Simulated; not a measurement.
# V_Cd (−1) in a 72-atom cell of CdS (P6_3mc), part 2 of 2

Aim: the structure, spin and electronic states of V_Cd in CdS (P6_3mc) with charge −1. The model is a cell of 72 host atoms with 1 Cd taken out.

Plane-wave PAW DFT, r2SCAN; relaxation and single points of a defect supercell at fixed charge in a uniform background.

So far: The starting structure; Relaxing the atoms, r2SCAN.

**2. Relaxing the atoms, r2SCAN (continued)**

Level of this step: plane-wave PAW DFT, r2SCAN; relaxation of all atoms of a defect supercell at fixed charge in a uniform background; PAW set soft_1.

Relaxation path:

| step | energy less that of the first step (eV) | largest force component (eV/Å) |
| --- | --- | --- |
| 1 | 0.0000 | 0.7282 |
| 2 | -0.6769 | 0.1632 |
| 3 | -0.7370 | 0.0624 |
| 4 | -0.7430 | 0.0271 |
| 5 | -0.7446 | 0.0153 |
| 6 | -0.7453 | 0.0076 |

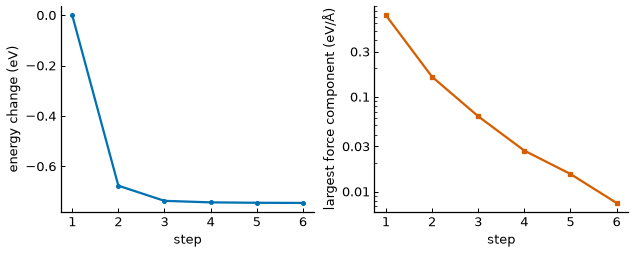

Energy and largest force along the relaxation.

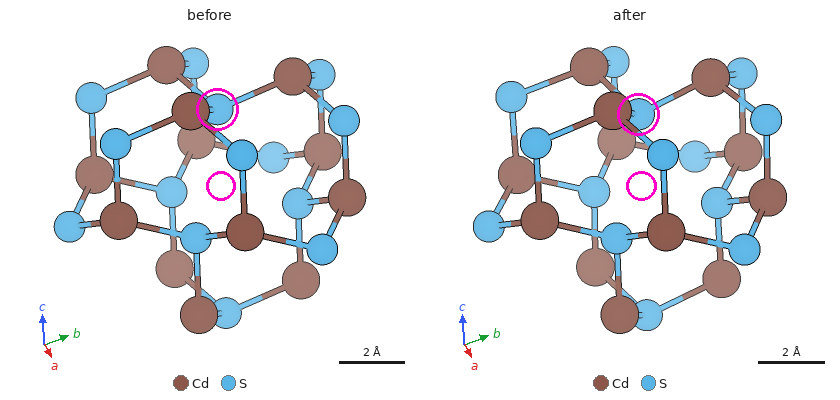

Before and after: the atoms that start within 5 Å of the centre. S39, which moves most, is ringed if it is among them. A ring with no atom in it marks the empty centre.

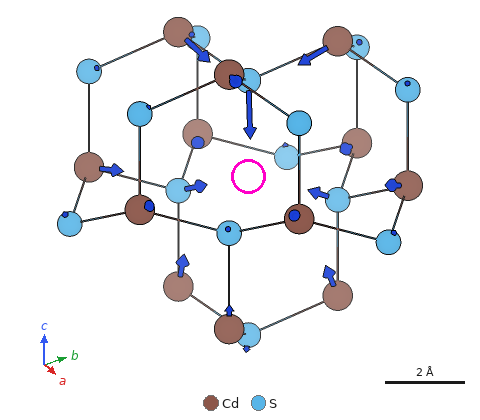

Displacements in the relaxation from the typed sites near the centre, exaggerated, the mean shift taken out; the longest in the cell stands for 0.18 Å. A ring marks the centre wherever it is empty.

The atoms that moved most (Å, from the sites as typed, ahead of the random displacement, the mean shift of all atoms taken out):

| atom | dx | dy | dz | length |
| --- | --- | --- | --- | --- |
| S39 | 0.007 | 0.004 | -0.182 | 0.183 |
| Cd13 | 0.109 | 0.056 | -0.062 | 0.138 |
| Cd44 | 0.010 | -0.117 | -0.053 | 0.129 |
| Cd37 | -0.091 | 0.055 | -0.055 | 0.120 |
| S11 | 0.085 | 0.054 | 0.035 | 0.107 |
| Cd9 | 0.032 | 0.005 | 0.093 | 0.099 |
| Cd6 | -0.010 | 0.095 | -0.022 | 0.098 |
| Cd40 | 0.013 | -0.036 | 0.085 | 0.093 |

The largest force component ends at 0.0076 eV/Å, within the tolerance of 0.02 eV/Å. The energy fell by 0.75 eV, counted from the randomly displaced start.

The atoms nearest to the centre after the run:

| atom | distance (Å) |
| --- | --- |
| S39 | 2.358 |
| S11 | 2.443 |
| S42 | 2.462 |
| S35 | 2.533 |
| Cd13 | 4.024 |
| Cd44 | 4.032 |
| Cd37 | 4.036 |
| Cd9 | 4.066 |
| Cd40 | 4.068 |
| Cd14 | 4.087 |
| Cd6 | 4.089 |
| Cd45 | 4.091 |
| Cd69 | 4.096 |
| Cd61 | 4.106 |
| Cd30 | 4.109 |
| Cd33 | 4.115 |

**3. Single point on the relaxed structure**

Defect states can disperse in a cell of this size, so the energy is taken again at a 2×2×2 shifted mesh, on the relaxed structure. This run also reports how far each state near the gap is spread, and the spin density at the nuclei.

The sampling is now a 2×2×2 shifted mesh.

The input, qm1_M1.point/input.yaml:

```yaml
crystal:
  checkpoint: "../qm1_M1.relax.run"
  host: checkpoint
total_charge: -1
basis:
  ecutwfc: 500
  xc_grid: 2
hamiltonian:
  xc: r2scan
  pseudopotentials: { kind: paw, paw: { folder: soft_1 } }
kpoints:
  mp_grid: { grid: [2, 2, 2], shift: [0.5, 0.5, 0.5] }
magnetization:
  spin_polarized: true
  initial_magnetization: 1
  spin_locking: { lock_magnetization: hard }
scf:
  occupations: { method: fermi_dirac, width: 0.01 }
  max_iter: 80
output:
  forces: true
  eigenvalues: true
  charged_corrections:
    epsilon: [6.29, 6.29, 6.38]
    static_epsilon: [9.82, 9.82, 10.49]
    defect_position: [0.444444, 0.555556, 0.500053]
  eigenstates: { localisation: true }
  populations: true
  efg: {}
  band_densities: [{ bands: [v1, v1] }, { bands: [c1, c1] }]
  write_density: true
  write_potential: true
  volumetric_format: npy
checkpoint:
  read: "../qm1_M1.relax.run"
  write: "../qm1_M1.point.run"
  compress: false
  write_wavefunctions: false
  write_every: 100000
```

On the command line:

```
$ dft run input.yaml --threads 6 --pin off --max-ram 37683MiB --backend cuda --events-out ev --progress --plain --runs-dir out
```

Numbers of over 12 decimals in the logs are rounded to 6 here.

Log:

```text
[...]
crystal.checkpoint: the structure is that of <dir>, a `relax` run, at its step 6: its result, under r2scan at a charge of -1 e; 71 atoms read, 0 with a starting moment; crystal.structure_sha256 for this input is
Cd: output.efg is read without spin–orbit coupling, which moves field gradients at and beside such atoms by some per cent and up to a factor of two; PAW files take it under magnetization.noncollinear and magnetization.spin_orbit
[...]
concurrent solve slots: 4 of 6 are kept, ahead of what memory takes: no pass of the eigensolver takes more rounds on 4
[...]
GPU FFT provider: cuFFT
GPU libraries: cuBLAS 13.8.2, cuFFT 12.4.0, cuSOLVER 12.3.4
Crystal: 71 atoms, lattice volume = 1829.072 Å³
Basis set: ecut = 500 eV, 46549 PW (Γ), exchange–correlation on 192×192×200 points (8 copies of the dense FFT grid, shifted against one another)
Bands: 551, of which v1, the nominal top of the filled ones, is band 459 counted from 1 (458 counted from 0)
Symmetry: 1 space group operations
[...]
k-points: 4 of 8 (time reversal used)
[...]
Stability of the state it starts from, as read at its close in the collinear treatment: not read, because the mixer in use, unlike msr1, does not test its closes by its own steps (another_mixer); its run was given moments
Starting moments: Σ|m| = 1 μB on 71 of 71 sites; this step starts from the density that it was given
[...]
GPU buffer pool allocated for 921600 grid points (all kernels)
[...]
SCF iter   1: F=—  HF=-322045.324328 eV  |F-HF|=—  |Δ(HF+E_count)|=         —  Δρ=1.67e-3 (↑3.67e-4 ↓1.67e-3)  dr2=1.65e-1  dr2_τ=8.92e-4  dr2_m=1.20e-2  M=1.000 μB ∫|m|=1.160 μB  β_m=1.20  ethr=1.82e-5  ⟨swp⟩=8.2  Hψ=28362  notcnv=0
[...]
spin=Collinear: Kerker preconditioning applied to the charge; magnetization (m = ρ↑ − ρ↓) channel mixes plain (no charge-response kernel on spin).
SCF iter   2: F=—  HF=-322045.343304 eV  |F-HF|=—  |Δ(HF+E_count)|=   1.90e-2  Δρ=1.55e-3 (↑6.34e-4 ↓1.55e-3)  dr2=3.05e-1  dr2_τ=3.48e-4  dr2_m=4.40e-3  M=1.000 μB ∫|m|=1.157 μB  β_m=1.20  ethr=1.80e-5  ⟨swp⟩=2.5  Hψ=7574  notcnv=0  defer=342  κ⁻¹=1.0e0(r=1)
[...]
SCF iter  27: F=-322045.326415 eV  HF=-322045.326415 eV  |F-HF|=2.16e-8  |Δ(HF+E_count)|=   3.13e-8  Δρ=5.50e-7 (↑4.56e-7 ↓5.50e-7)  dr2=3.68e-8  dr2_τ=1.72e-10  dr2_m=6.55e-10  M=1.000 μB ∫|m|=1.154 μB  ethr=5.76e-12  ⟨swp⟩=7.5  Hψ=23318  notcnv=0
SCF 1 converged in 27 iterations: F = -322045.326415 eV  dr2 = 3.68e-8
[...]
this state was not tested for a lower state beside it, because the mixer in use, unlike msr1, does not test its closes by its own steps (another_mixer; see scf.mixing.algorithm and scf.lower_state_search)
SCF converged after 27 iterations
Magnetization: 1.0000 μB (459.0000 up, 458.0000 down)
Absolute magnetization: 1.1554 μB (∫|ρ↑−ρ↓|, with the PAW one-centre terms)
[...]
Per-site moments (μB) at R_I (Å): [(0.000302759, 1.051760), (0.00029392, 1.046404), (0.00619069, 1.047878), [... 68 left out ...]
Free energy (F): -322045.326415 eV
[...]
Internal energy: -322045.321299 eV  (E = F + TS)
E sigma→0 (E₀):  -322045.323857 eV
Entropy (-TS):   -0.005116 eV (-0.072 meV/atom)
Fermi energy:    6.164528 (↑ 7.184160, ↓ 6.164528) eV
[...]
--- Forces (eV/Å), atoms counted from 1 ---
  atom   1  Cd     0.01480006     0.01048336     0.01267079
  atom   2  Cd     0.02414271    -0.00939911     0.00226835
  [... 6 atoms left out ...]
  atom   9  Cd    -0.01341206     0.02067394    -0.01471462
  [... 1 atom left out ...]
  atom  11  S     -0.02034634     0.00743270    -0.00762649
  [... 1 atom left out ...]
  atom  13  Cd    -0.02855771     0.02125556     0.02168955
  atom  14  Cd    -0.02786035    -0.01349156    -0.01517937
  [... 20 atoms left out ...]
  atom  35  S      0.00960902     0.00525780     0.00441152
  [... 1 atom left out ...]
  atom  37  Cd    -0.04072629     0.02436210    -0.00213962
  [... 1 atom left out ...]
  atom  39  S      0.03839902    -0.03445200    -0.00065093
  atom  40  Cd    -0.03032807     0.00863577     0.00462939
  [... 1 atom left out ...]
  atom  42  S     -0.00589039     0.00741391    -0.01515779
  [... 1 atom left out ...]
  atom  44  Cd    -0.04006891     0.02194280     0.01694291
  [... 27 atoms left out ...]
  max |Σ_I F_I| component: 2.90e-2 eV/Å
--- PAW observables at the nuclei: V_zz in 10²¹ V/m², potentials from the cell's mean, atoms counted from 1 ---
  [... 16 lines on atoms farther from the defect left out ...]
  atom   9  Cd V_zz =    -4.971125   η = 0.3281   by run symmetry: allowed
            electrostatic potential = -7703.898172 V   contact ρ = 1092709.177427 e/Å³   contact ρ_s (e/Å³): all electrons -0.351194, valence -0.330573
  [... 2 lines on atoms farther from the defect left out ...]
  atom  11  S  V_zz =    -2.336291   η = 0.3357   by run symmetry: allowed
[...]
atom  13  Cd V_zz =    -6.532093   η = 0.1033   by run symmetry: allowed
[...]
atom  14  Cd V_zz =    -4.481720   η = 0.2645   by run symmetry: allowed
[...]
atom  35  S  V_zz =    -1.116455   η = 0.3235   by run symmetry: allowed
[...]
atom  37  Cd V_zz =    -6.218855   η = 0.0978   by run symmetry: allowed
[...]
atom  39  S  V_zz =    -6.112535   η = 0.0889   by run symmetry: allowed
[...]
atom  40  Cd V_zz =    -4.604682   η = 0.4047   by run symmetry: allowed
[...]
atom  42  S  V_zz =    -1.974962   η = 0.4674   by run symmetry: allowed
[...]
atom  44  Cd V_zz =    -6.552598   η = 0.0932   by run symmetry: allowed
[...]
F Makov-Payne    = n/a  (the rows are of the electrons' constant alone; dft place-levels tells what screens the charge)
[...]
--- Band table (eV; the first three rows and the last of 8) ---
[...]
[... further k-points left out ...]
--- Löwdin populations: 71 sites ---
  site symbol       q [e]    m [muB]
     0     Cd     18.7067    -0.0001
     1     Cd     18.7050    -0.0001
  [... 6 atoms left out ...]
     8     Cd     18.7081    -0.0002
  [... 1 atom left out ...]
    10      S      6.9773     0.1848
  [... 1 atom left out ...]
    12     Cd     18.7138     0.0001
    13     Cd     18.7077    -0.0003
  [... 20 atoms left out ...]
    34      S      6.9692     0.2418
  [... 1 atom left out ...]
    36     Cd     18.7134    -0.0000
  [... 1 atom left out ...]
    38      S      7.0273     0.0459
    39     Cd     18.7071    -0.0003
  [... 1 atom left out ...]
    41      S      6.9705     0.2079
  [... 1 atom left out ...]
    43     Cd     18.7137     0.0001
  [... 27 atoms left out ...]
  spilling = 0.007145 (of n_electrons = 917.000000)
--- Band densities, each state counted as filled ---
  window                                       electrons  max residual (eV)  cut levels
  bands: [v1, v1]                    1.000000 + 1.000000             2.2e-7           0
  bands: [c1, c1]                    1.000000 + 1.000000             2.6e-4           0
```

Elapsed: 58 s, on 1 × NVIDIA H100 80GB HBM3 with 6 threads of AMD EPYC 7R13 (Zen 3), shared host; peak memory 5.9 GiB.

Reading the cycles: dr2 is the Hartree energy of the density residual (eV), the measure of convergence; HF is the Harris–Foulkes estimate of the energy, which meets the free energy F at convergence.

Under r2SCAN at a 2×2×2 shifted mesh the largest force component on this structure is 0.09 eV/Å.

From eigenstates.tsv, first k-point; energies on the run's zero. The participation number counts the atoms that a state is spread over, of 71; bands count from 0.

| spin | band | energy (eV) | occupation | participation | largest share on | share |
| --- | --- | --- | --- | --- | --- | --- |
| down | 452 | 5.662 | 1.00 | 40.6 | S35 | 0.05 |
| down | 453 | 5.687 | 1.00 | 37.6 | S39 | 0.08 |
| down | 454 | 5.742 | 1.00 | 43.7 | S42 | 0.06 |
| down | 455 | 5.798 | 1.00 | 44.7 | S35 | 0.05 |
| down | 456 | 5.919 | 1.00 | 10.8 | S11 | 0.25 |
| down | 457 | 6.085 | 1.00 | 7.3 | S39 | 0.33 |
| down | 458 | 6.181 | 0.17 | 5.9 | S35 | 0.37 |
| down | 459 | 8.796 | 0.00 | 69.6 | Cd49 | 0.02 |
| down | 460 | 9.345 | 0.00 | 57.9 | Cd25 | 0.03 |
| down | 461 | 9.416 | 0.00 | 57.7 | Cd34 | 0.03 |
| down | 462 | 9.622 | 0.00 | 66.9 | Cd1 | 0.02 |
| up | 453 | 5.664 | 1.00 | 39.7 | S39 | 0.07 |
| up | 454 | 5.694 | 1.00 | 43.3 | S42 | 0.05 |
| up | 455 | 5.729 | 1.00 | 38.2 | S35 | 0.08 |
| up | 456 | 5.783 | 1.00 | 27.8 | S11 | 0.13 |
| up | 457 | 5.932 | 1.00 | 21.7 | S35 | 0.15 |
| up | 458 | 6.001 | 1.00 | 6.7 | S39 | 0.36 |
| up | 459 | 8.781 | 0.00 | 69.7 | Cd48 | 0.02 |
| up | 460 | 9.333 | 0.00 | 58.0 | Cd25 | 0.03 |
| up | 461 | 9.402 | 0.00 | 57.7 | Cd34 | 0.03 |
| up | 462 | 9.613 | 0.00 | 67.1 | Cd1 | 0.02 |
| up | 463 | 9.910 | 0.00 | 61.9 | Cd18 | 0.03 |

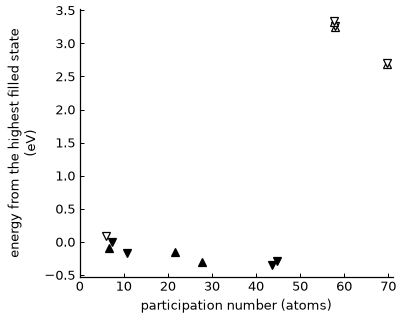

States next to the filling edge at the first k-point: energy against spread. Filled marks are occupied, open marks empty; triangles up and down are the spins.

Valence electrons by atom (Löwdin), nearest atoms first, with the excess over far atoms of the same element, which can also hold differences between inequivalent host sites (the log counts sites from 0):

| atom | distance from the centre (Å) | electrons | excess |
| --- | --- | --- | --- |
| S39 | 2.36 | 7.027 | -0.090 |
| S11 | 2.44 | 6.977 | -0.140 |
| S42 | 2.46 | 6.971 | -0.147 |
| S35 | 2.53 | 6.969 | -0.148 |
| Cd13 | 4.02 | 18.714 | 0.009 |
| Cd44 | 4.03 | 18.714 | 0.009 |
| Cd37 | 4.04 | 18.713 | 0.008 |
| Cd9 | 4.07 | 18.708 | 0.003 |

The largest moments in the atoms' spheres: S35 0.16, S42 0.14, S11 0.13, S50 0.04, S27 0.04, S58 0.04 μB.

Isotropic hyperfine couplings from the contact spin densities (Fermi contact term with core polarisation, no dipolar part), the largest:

| atom | isotope | distance from the centre (Å) | contact spin density (e/Å³) | A (MHz) |
| --- | --- | --- | --- | --- |
| Cd69 | 111Cd | 4.10 | -0.587 | 82.8 |
| Cd6 | 111Cd | 4.09 | -0.556 | 78.5 |
| Cd30 | 111Cd | 4.11 | -0.553 | 78.1 |
| Cd61 | 111Cd | 4.11 | -0.535 | 75.5 |
| Cd45 | 111Cd | 4.09 | -0.510 | 71.9 |
| Cd14 | 111Cd | 4.09 | -0.458 | 64.7 |
| Cd33 | 111Cd | 4.12 | -0.438 | 61.7 |
| Cd40 | 111Cd | 4.07 | -0.385 | 54.3 |
| Cd9 | 111Cd | 4.07 | -0.351 | 49.5 |
| Cd53 | 111Cd | 7.20 | -0.243 | 34.3 |

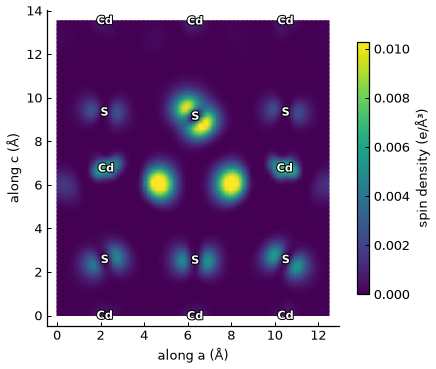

Spin density in the ac plane at fractional y = 0.556, through the centre, with atoms of Cd and S within 0.45 Å of it.

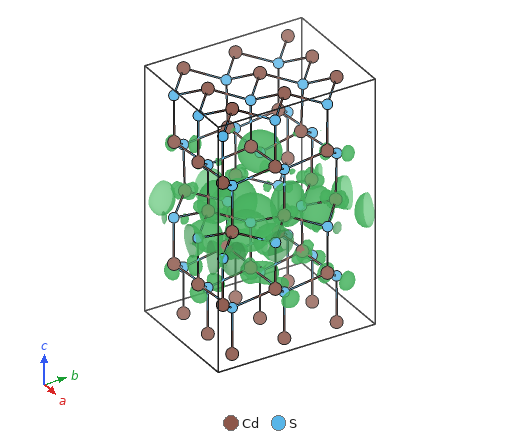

Surface of spin density = 0.0028 e/Å³, which holds about 70 % of the integral of its size.

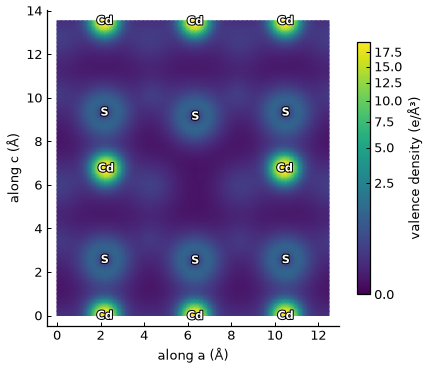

Valence density in the ac plane at fractional y = 0.556, through the centre, with atoms of Cd and S within 0.45 Å of it. It is the smooth field of the valence electrons, not physical close to the nuclei. The colour scale is stretched toward low values.

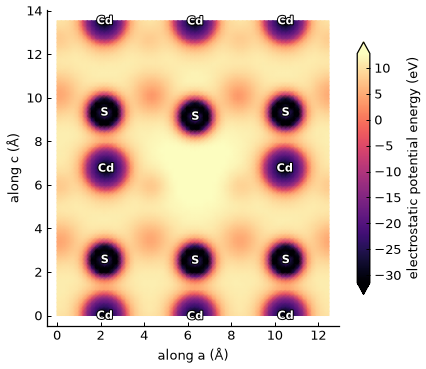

Electrostatic potential energy in the ac plane at fractional y = 0.556, through the centre, with atoms of Cd and S within 0.45 Å of it. With pseudopotentials it is smooth inside the atoms' cores, unlike the true potential.

From the caveats of place-levels on the r2SCAN run of this state at a 2×2×2 shifted mesh, each cut to its opening words:

- charge −1 (1 μB): it parts from the run at its places by a charge that spreads by about 2.6 Å along one vector (1.9 Å or more is wide), by the spins about the atoms, where the [...]
- charge −1 (1 μB): flagged: stability check not made

**4. Outcome**

```yaml
charge: −1
total_moment: 1.00 μB, locked in the input
energy_gained_in_the_first_finished_relaxation_of_this_state_as_set_up: 0.75 eV, from the randomly displaced start
largest_displacement_from_the_ideal_sites: 0.18 Å
atoms_nearest_to_the_centre: S 2.36, S 2.44, S 2.46, S 2.53, Cd 4.02, Cd 4.03, Cd 4.04, Cd 4.07, Cd 4.07, Cd 4.09, Cd 4.09, Cd 4.09 Å
correction_by_place_levels_image_charge_and_alignment_r2scan: 0.42 eV
states_at_the_filling_edge: filled in part
largest_moment_in_an_atom_s_sphere: 0.16 μB on S35
```

At charge −1 the cell relaxes by 0.75 eV from its start (a figure that depends in part on that start) in its first finished relaxation; after the last one (r2SCAN) atoms stand up to 0.18 Å from the ideal sites. place-levels (r2SCAN) holds charge −1 at 1 μB, and puts (0/−1) at 0.19 eV and (−1/−2) at 0.59 eV above the valence top, with a gap of 1.63 eV. The energy fell by 0.745 eV from the randomly displaced start; against the sites as typed, S39 ends farthest off, by 0.18 Å, once the mean shift is taken out. Against a neutral run at the same places, place-levels reads the difference in charge as wide (2.61 Å where it is widest against the cell, wide from 1.87 Å); the carrier so read can be that of either run. Under r2SCAN at a 2×2×2 shifted mesh, some levels at the filling edge are filled in part, under a smearing of 0.01 eV. Keep in mind: r2SCAN makes the gap too small and tends to spread out bound carriers; spin–orbit coupling, which can matter with heavy atoms, is left out.

[Logs are printed without paths, hosts, clocks, repeated set-up lines and the standing remarks that a program may print on its own settings, such as how far it seeks lower states.]

[Hosts, paths, dates, database ids (printed as entryN), source tags and the programs' standing remarks are cut or masked in the printed files.]

[A defect's name tells the site on which it was built; relaxed atoms can leave that site.]

[For some hosts the program warned that the k-mesh of the response run may be too coarse for force constants and the static dielectric constant; such warnings are not shown here.]
